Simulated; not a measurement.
# NaP (P2_12_12_1): the host for defect calculations, part 2 of 3

Aim: the runs on the perfect crystal NaP (P2_12_12_1) that a defect calculation needs first.

Plane-wave PAW DFT, PBEsol; relaxation of the host's cell and atoms (the session's first sound run).

So far: Starting point; Host cell relaxation. The relaxed cell has a, b, c = 5.604, 5.990, 10.058 Å (conventional setting).

## (3) Dielectric tensors of the host

The response to a uniform electric field gives the electronic dielectric tensor.

This step: plane-wave PAW DFPT, PBEsol; dielectric tensors, Born charges and zone-centre modes of the host.

File eps/input.yaml:

```yaml
crystal:
  lattice:
    - [5.6043310347, 0.0, 0.0]
    - [0.0, 5.9899285345, 0.0]
    - [0.0, 0.0, 10.0575779487]
  atoms:
    - { symbol: Na, position: [0.8443932591, 0.3321813583, 0.7170651477] }
    - { symbol: Na, position: [0.3443932591, 0.1678186417, 0.2829348523] }
    - { symbol: Na, position: [0.1556067409, 0.8321813583, 0.7829348523] }
    - { symbol: Na, position: [0.6556067409, 0.6678186417, 0.2170651477] }
    - { symbol: Na, position: [0.1151323321, 0.6145196689, 0.4183399468] }
    - { symbol: Na, position: [0.6151323321, 0.8854803311, 0.5816600532] }
    - { symbol: Na, position: [0.8848676679, 0.1145196689, 0.0816600532] }
    - { symbol: Na, position: [0.3848676679, 0.3854803311, 0.9183399468] }
    - { symbol: P, position: [0.6130701467, 0.4432841292, 0.4659245695] }
    - { symbol: P, position: [0.1130701467, 0.0567158708, 0.5340754305] }
    - { symbol: P, position: [0.3869298533, 0.9432841292, 0.0340754305] }
    - { symbol: P, position: [0.8869298533, 0.5567158708, 0.9659245695] }
    - { symbol: P, position: [0.3468903596, 0.3217475816, 0.616961885] }
    - { symbol: P, position: [0.8468903596, 0.1782524184, 0.383038115] }
    - { symbol: P, position: [0.6531096404, 0.8217475816, 0.883038115] }
    - { symbol: P, position: [0.1531096404, 0.6782524184, 0.116961885] }
basis:
  ecutwfc: 420
hamiltonian:
  xc: pbesol
kpoints:
  mp_grid: { grid: [5, 4, 3] }
scf:
  occupations: { method: fixed }
  max_iter: 100
phonons:
  method: dfpt
  dielectric: true
  rigid_motions: translations
```

Run with:

```bash
$ dft run input.yaml --threads 8 --pin off --max-ram 14131MiB --backend cpu --events-out ev --progress --plain --runs-dir out
```

Numbers of over 12 decimals in the logs are rounded to 6 here.

The log of the run:

```text
[...]
Crystal: 16 atoms, lattice volume = 337.628 Å³
Basis set: ecut = 420 eV, 6607 PW (Γ), exchange–correlation on 80×96×144 points (8 copies of the dense FFT grid, shifted against one another)
Bands: 72, of which v1, the nominal top of the filled ones, is band 56 counted from 1 (55 counted from 0)
Symmetry: 4 space group operations
k-points: 31 of 60 (irreducible under 1 space group operation, time reversal used)
[...]
SCF iter   1: F=—  HF=-17733.495632 eV  |F-HF|=—  |Δ(HF+E_count)|=         —  Δρ=3.12e-3  dr2=4.56e-2  ethr=1.77e-3  ⟨swp⟩=5.9  Hψ=7866  notcnv=0  defer=425
[...]
SCF iter   9: F=-17733.476316 eV  HF=-17733.476316 eV  |F-HF|=3.64e-12  |Δ(HF+E_count)|=  1.20e-10  Δρ=1.11e-7  dr2=5.92e-11  ethr=1.00e-12  ⟨swp⟩=21.1  Hψ=21078  notcnv=0
SCF 1 converged in 9 iterations: F = -17733.476316 eV  dr2 = 5.92e-11
[...]
NSCF: frozen V_eff on 6 k-points
DFPT response loops at Γ: preconditioner auto → Resta (q_TF=auto, 2.270 Å⁻¹)  ε∞=8.3 (no band partly filled); β = 1.00, the filter's whole step (`scf.mixing.beta` (0.50) is not read by the response loops at its default; [...]
── the response to a field inside a basis, on 10×8×6 k-points: an SCF that follows is theirs, and a resumed run solves both again ──
Bands: 57, of which v1, the nominal top of the filled ones, is band 56 counted from 1 (55 counted from 0)
k-points: 60 of 480 (time reversal used)
[...]
Eigensolver: Dense (60 Hₖ)
SCF iter   1: F=—  HF=-17733.259741 eV  |F-HF|=—  |Δ(HF+E_count)|=         —  Δρ=3.94e-4  dr2=2.96e-4  ethr=1.00e-1
[...]
SCF iter   5: F=-17733.259774 eV  HF=-17733.259774 eV  |F-HF|=5.21e-9  |Δ(HF+E_count)|=   4.14e-8  Δρ=2.39e-6  dr2=1.57e-8  ethr=1.48e-10
SCF 1 converged in 5 iterations: F = -17733.259774 eV  dr2 = 1.57e-8
[...]
WARN: field response: ε∞ stands inside a basis, on 10×8×6 points; [...]
SCF converged after 9 iterations
Free energy (F): -17733.476316 eV
[...]
Internal energy: -17733.476316 eV  (E = F + TS)
E sigma→0 (E₀):  -17733.476316 eV
Fermi energy:    4.964048 eV
[...]
--- Band table (eV; the first three rows and the last of 31) ---
[...]
[... further k-points left out ...]
--- Phonons (Γ-DFPT): 12 representative perturbations + reference, on 31 of 60 k-points (Σ response iterations 47) ---
  k mesh reduced under 1 symmetry operation, with k and −k counted as one. Each operation leaves every solved perturbation unchanged. A smaller set is not considered because the run solves the response to a homogeneous field
  ASR residual: 4.768e-5 → 0.000e0 eV/Å²; symmetrization residual: 3.257e-6 eV/Å²
  ASR residual per site (eV/Å²): 4.47e-5 4.47e-5 4.47e-5 4.47e-5 4.77e-5 4.77e-5 4.77e-5 4.77e-5 4.36e-5 4.36e-5 4.36e-5 4.36e-5 3.86e-5 3.86e-5 3.86e-5 3.86e-5
  Γ frequencies (cm⁻¹): 0.00 0.00 0.00 49.32 55.42 60.93 77.60 93.21 93.23 99.59 111.42 117.65 124.09 131.93 132.07 136.19 136.64 146.83 149.61 157.92 161.89 162.71 165.69 167.53 171.36 172.11 177.38 180.13 181.02 188.74 198.70 200.62 206.48 225.09 237.70 [...]
  ε∞ (high-frequency dielectric tensor):
       10.882849     0.000000     0.000000
        0.000000     7.250433     0.000000
        0.000000     0.000000     7.204913
  ε⁰ (static dielectric tensor: ions relaxed, cell fixed):
       16.230412     0.000000    -0.000000
        0.000000    16.617950    -0.000000
       -0.000000    -0.000000    12.174153
  ε⁰ − ε∞ (ionic part):
        5.347563     0.000000    -0.000000
        0.000000     9.367517    -0.000000
       -0.000000    -0.000000     4.969240
  softest optical mode at Γ: 49.32 cm⁻¹; the repairs (sum rule, projections) moved no ω² at Γ by more than (1.61 cm⁻¹)²
  Born effective charges Z* (e; rows j = field, columns β = displacement):
    site 0:
         1.21102   -0.03521    0.02589
         0.01736    0.92478    0.18279
        -0.09463    0.12017    1.31384
    site 1:
         1.21102    0.03521   -0.02589
        -0.01736    0.92478    0.18279
         0.09463    0.12017    1.31384
    site 2:
         1.21102    0.03521    0.02589
        -0.01736    0.92478   -0.18279
        -0.09463   -0.12017    1.31384
    site 3:
         1.21102   -0.03521   -0.02589
         0.01736    0.92478   -0.18279
         0.09463   -0.12017    1.31384
    site 4:
         1.12906   -0.00052    0.03780
        -0.03946    1.33887   -0.13734
        -0.04488   -0.13918    0.97624
    site 5:
         1.12906    0.00052   -0.03780
         0.03946    1.33887   -0.13734
         0.04488   -0.13918    0.97624
    site 6:
         1.12906    0.00052    0.03780
         0.03946    1.33887    0.13734
        -0.04488    0.13918    0.97624
    site 7:
         1.12906   -0.00052   -0.03780
        -0.03946    1.33887    0.13734
         0.04488    0.13918    0.97624
    site 8:
        -1.12225   -0.09710   -0.16299
        -0.15633   -1.38374    0.13022
        -0.56625    0.13294   -1.00960
    site 9:
        -1.12225    0.09710    0.16299
         0.15633   -1.38374    0.13022
         0.56625    0.13294   -1.00960
    site 10:
        -1.12225    0.09710   -0.16299
[...]
site 11:
[...]
site 12:
[...]
site 13:
[...]
site 14:
[...]
site 15:
[...]
Z* charge neutrality: 1.844e-2 e pre-enforcement
  solved inside a basis spanned on kpoints, on 10×8×6 k-points, its susceptibility summed on 10×10×6: ε∞ is read to err by 5.0e-2, Z* by 1.6e-2 e (field_mesh: kpoints solves on kpoints); Z* is corrected for what the basis lacks
  optical modes at Γ without the LO–TO term, one row a degenerate level:
      ω (cm⁻¹)  modes    IR ((D/Å)²/amu)
[...]
optical modes at Γ + LO–TO along q̂ = [1.0000, 0.0000, 0.0000]:
      ω (cm⁻¹)  modes    IR ((D/Å)²/amu)
[...]
optical modes at Γ + LO–TO along q̂ = [0.0000, 1.0000, 0.0000]:
      ω (cm⁻¹)  modes    IR ((D/Å)²/amu)
[...]
optical modes at Γ + LO–TO along q̂ = [0.0000, 0.0000, 1.0000]:
      ω (cm⁻¹)  modes    IR ((D/Å)²/amu)
[...]
249.47      1             0.3987
        253.31      1             0.0727
        265.22      1             0.0000
        265.39      1            11.0136
        349.00      1             0.0000
        354.41      1             0.0000
        369.25      1             1.0821
        374.36      1             0.0008
        385.75      1             0.0000
        386.83      1             0.0544
        389.88      1             0.5775
        391.31      1             1.0134
```

Run time: 3.9 min. Hardware: 8 threads of Arm Neoverse V2, shared host; peak memory 4.1 GiB.

Electronic dielectric tensor:

```
10.88  0.00  0.00
 0.00  7.25  0.00
 0.00  0.00  7.20
```

Static dielectric tensor:

```
16.23  0.00  0.00
 0.00 16.62  0.00
 0.00  0.00 12.17
```

The principal values of the electronic dielectric tensor are 7.20, 7.25 and 10.88. The principal values of the static dielectric tensor are 12.17, 16.23 and 16.62.

## (4) Defect free supercell on its symmetric sites

This step: plane-wave PAW DFT, PBEsol; single point of the defect-free supercell.

System of this step: NaP. The structure is orthorhombic, space group P2_12_12_1 (No. 19). Conventional cell: a = 5.604 Å, b = 5.990 Å, c = 10.058 Å, α = 90.00°, β = 90.00°, γ = 90.00°. Nearest to Na lie 5 P at 2.85 to 2.99 Å. Nearest to Na lie 6 P at 2.89 to 3.06 Å. P has 2 P at 2.22 to 2.25 Å and 6 Na at 2.85 to 3.03 Å nearest. Nearest to P lie 2 P at 2.22 to 2.25 Å and 5 Na at 2.96 to 3.06 Å. Farther neighbours are not listed.

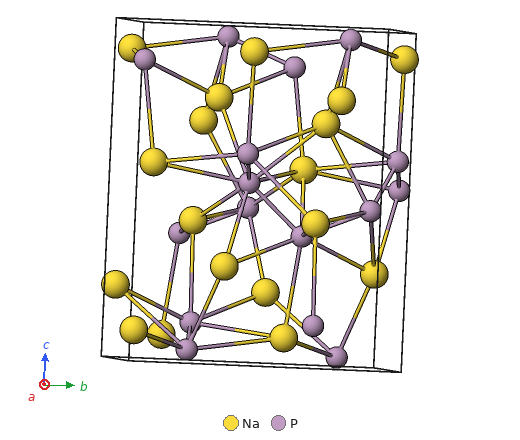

The cell of this step (sodium yellow, phosphorus pink). Some periodic images of atoms are drawn too.

File pristine.point/input.yaml:

```yaml
crystal:
  lattice:
    - [5.6043310347, 5.9899285345, 0.0]
    - [-5.6043310347, 5.9899285345, 0.0]
    - [0.0, 0.0, 10.0575779487]
  atoms:
    - { symbol: Na, position: [0.0882873087, 0.2438940496, 0.7170651477] }
    - { symbol: Na, position: [0.5882873087, 0.7438940496, 0.7170651477] }
    - { symbol: Na, position: [0.2561059504, 0.9117126913, 0.2829348523] }
    - { symbol: Na, position: [0.7561059504, 0.4117126913, 0.2829348523] }
    - { symbol: Na, position: [0.4938940496, 0.3382873087, 0.7829348523] }
    - { symbol: Na, position: [0.9938940496, 0.8382873087, 0.7829348523] }
    - { symbol: Na, position: [0.1617126913, 0.5061059504, 0.2170651477] }
    - { symbol: Na, position: [0.6617126913, 0.0061059504, 0.2170651477] }
    - { symbol: Na, position: [0.3648260005, 0.2496936684, 0.4183399468] }
    - { symbol: Na, position: [0.8648260005, 0.7496936684, 0.4183399468] }
    - { symbol: Na, position: [0.2503063316, 0.6351739995, 0.5816600532] }
    - { symbol: Na, position: [0.7503063316, 0.1351739995, 0.5816600532] }
    - { symbol: Na, position: [0.4996936684, 0.6148260005, 0.0816600532] }
    - { symbol: Na, position: [0.9996936684, 0.1148260005, 0.0816600532] }
    - { symbol: Na, position: [0.3851739995, 0.0003063316, 0.9183399468] }
    - { symbol: Na, position: [0.8851739995, 0.5003063316, 0.9183399468] }
    - { symbol: P, position: [0.028177138, 0.4151069912, 0.4659245695] }
    - { symbol: P, position: [0.528177138, 0.9151069912, 0.4659245695] }
    - { symbol: P, position: [0.0848930088, 0.971822862, 0.5340754305] }
    - { symbol: P, position: [0.5848930088, 0.471822862, 0.5340754305] }
    - { symbol: P, position: [0.1651069912, 0.778177138, 0.0340754305] }
    - { symbol: P, position: [0.6651069912, 0.278177138, 0.0340754305] }
    - { symbol: P, position: [0.221822862, 0.3348930088, 0.9659245695] }
    - { symbol: P, position: [0.721822862, 0.8348930088, 0.9659245695] }
    - { symbol: P, position: [0.3343189706, 0.987428611, 0.616961885] }
    - { symbol: P, position: [0.8343189706, 0.487428611, 0.616961885] }
    - { symbol: P, position: [0.012571389, 0.1656810294, 0.383038115] }
    - { symbol: P, position: [0.512571389, 0.6656810294, 0.383038115] }
    - { symbol: P, position: [0.237428611, 0.5843189706, 0.883038115] }
    - { symbol: P, position: [0.737428611, 0.0843189706, 0.883038115] }
    - { symbol: P, position: [0.4156810294, 0.262571389, 0.116961885] }
    - { symbol: P, position: [0.9156810294, 0.762571389, 0.116961885] }
basis:
  ecutwfc: 420
  xc_grid: 2
hamiltonian:
  xc: pbesol
kpoints:
  mp_grid: { grid: [1, 1, 1] }
scf:
  occupations: { method: fermi_dirac, width: 0.01 }
  max_iter: 80
output:
  forces: true
```

The log of the run:

```text
[...]
Crystal: 32 atoms, lattice volume = 675.257 Å³
Basis set: ecut = 420 eV, 13227 PW (Γ), exchange–correlation on 120×120×144 points (8 copies of the dense FFT grid, shifted against one another)
Bands: 144, of which v1, the nominal top of the filled ones, is band 112 counted from 1 (111 counted from 0)
Symmetry: 8 space group operations
[...]
k-points: 1
[...]
SCF iter   1: F=—  HF=-35465.188586 eV  |F-HF|=—  |Δ(HF+E_count)|=         —  Δρ=4.04e-3  dr2=1.34e-1  ethr=1.77e-3  ⟨swp⟩=7.0  Hψ=635  notcnv=0  defer=10
[...]
SCF iter   7: F=-35465.145619 eV  HF=-35465.145619 eV  |F-HF|=2.15e-8  |Δ(HF+E_count)|=   2.10e-7  Δρ=2.53e-6  dr2=6.20e-8  ethr=3.01e-10  ⟨swp⟩=5.0  Hψ=416  notcnv=0
SCF 1 converged in 7 iterations: F = -35465.145619 eV  dr2 = 6.20e-8
[...]
SCF converged after 7 iterations
Free energy (F): -35465.145619 eV
[...]
Internal energy: -35465.145619 eV  (E = F + TS)
E sigma→0 (E₀):  -35465.145619 eV
Fermi energy:    5.414313 eV
[...]
--- Forces (eV/Å), atoms counted from 1 ---
  atom   1  Na     0.00871485    -0.00776584    -0.00957853
  atom   2  Na     0.00871485    -0.00776584    -0.00957853
  atom   3  Na     0.00871485     0.00776584     0.00957853
  atom   4  Na     0.00871485     0.00776584     0.00957853
  atom   5  Na    -0.00871485    -0.00776584     0.00957853
  atom   6  Na    -0.00871485    -0.00776584     0.00957853
  atom   7  Na    -0.00871485     0.00776584    -0.00957853
  atom   8  Na    -0.00871485     0.00776584    -0.00957853
  atom   9  Na     0.00994843     0.00613694    -0.00163335
  atom  10  Na     0.00994843     0.00613694    -0.00163335
  atom  11  Na     0.00994843    -0.00613694     0.00163335
  atom  12  Na     0.00994843    -0.00613694     0.00163335
  atom  13  Na    -0.00994843     0.00613694     0.00163335
  atom  14  Na    -0.00994843     0.00613694     0.00163335
  atom  15  Na    -0.00994843    -0.00613694    -0.00163335
  atom  16  Na    -0.00994843    -0.00613694    -0.00163335
  atom  17  P      0.09830081    -0.17656297    -0.17246060
  atom  18  P      0.09830081    -0.17656297    -0.17246060
  atom  19  P      0.09830081     0.17656297     0.17246060
  atom  20  P      0.09830081     0.17656297     0.17246060
  atom  21  P     -0.09830081    -0.17656297     0.17246060
  atom  22  P     -0.09830081    -0.17656297     0.17246060
  atom  23  P     -0.09830081     0.17656297    -0.17246060
  atom  24  P     -0.09830081     0.17656297    -0.17246060
  atom  25  P     -0.17113686     0.21382556    -0.01759061
  atom  26  P     -0.17113686     0.21382556    -0.01759061
  atom  27  P     -0.17113686    -0.21382556     0.01759061
  atom  28  P     -0.17113686    -0.21382556     0.01759061
  atom  29  P      0.17113686     0.21382556     0.01759061
  atom  30  P      0.17113686     0.21382556     0.01759061
  atom  31  P      0.17113686    -0.21382556    -0.01759061
  atom  32  P      0.17113686    -0.21382556    -0.01759061
  max |Σ_I F_I| component: 1.67e-16 eV/Å
```

Wall time 1.4 s (8 threads); peak memory 0.65 GiB; 6.2 s of CPU time.

Force (size) by element, in eV/Å:

| element | atoms | mean | spread (r.m.s.) | least | largest |
| --- | --- | --- | --- | --- | --- |
| Na | 16 | 0.013 | 0.002 | 0.012 | 0.015 |
| P | 16 | 0.270 | 0.004 | 0.266 | 0.274 |

The atoms with the largest values:

| atom | x, y, z (Å) | force (eV/Å) |
| --- | --- | --- |
| P29 | -1.94, 4.92, 8.88 | 0.171, 0.214, 0.018 |
| P25 | -3.66, 7.92, 6.21 | -0.171, 0.214, -0.018 |
| P26 | 1.94, 7.92, 6.21 | -0.171, 0.214, -0.018 |
| P30 | 3.66, 4.92, 8.88 | 0.171, 0.214, 0.018 |
| P31 | 0.86, 4.06, 1.18 | 0.171, -0.214, -0.018 |
| P32 | 0.86, 10.05, 1.18 | 0.171, -0.214, -0.018 |
| P28 | -0.86, 7.06, 3.85 | -0.171, -0.214, 0.018 |
| P27 | -0.86, 1.07, 3.85 | -0.171, -0.214, 0.018 |

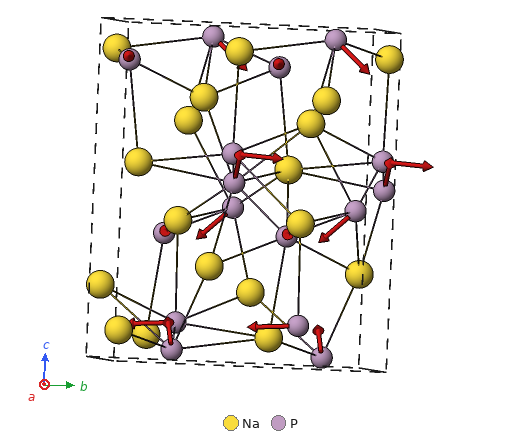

Force as arrows, the longest 0.274 eV/Å. Some periodic images of atoms are drawn too.

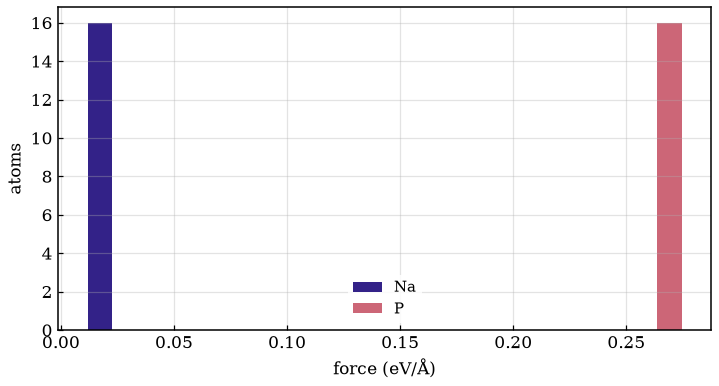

Force as a stacked histogram.

Forces of up to 0.27 eV/Å remain, so this geometry is not at rest at this level.

(Continued in part 3 of 3.)

[Logs are printed without paths, hosts, clocks, repeated set-up lines and the standing remarks that a program may print on its own settings, such as how far it seeks lower states.]

[Hosts, paths, dates, database ids (printed as entryN), source tags and the programs' standing remarks are cut or masked in the printed files.]

[Runs of the host that timed out are not shown.]

[For some hosts the program warned that the k-mesh of the response run may be too coarse for force constants and the static dielectric constant; such warnings are not always shown.]
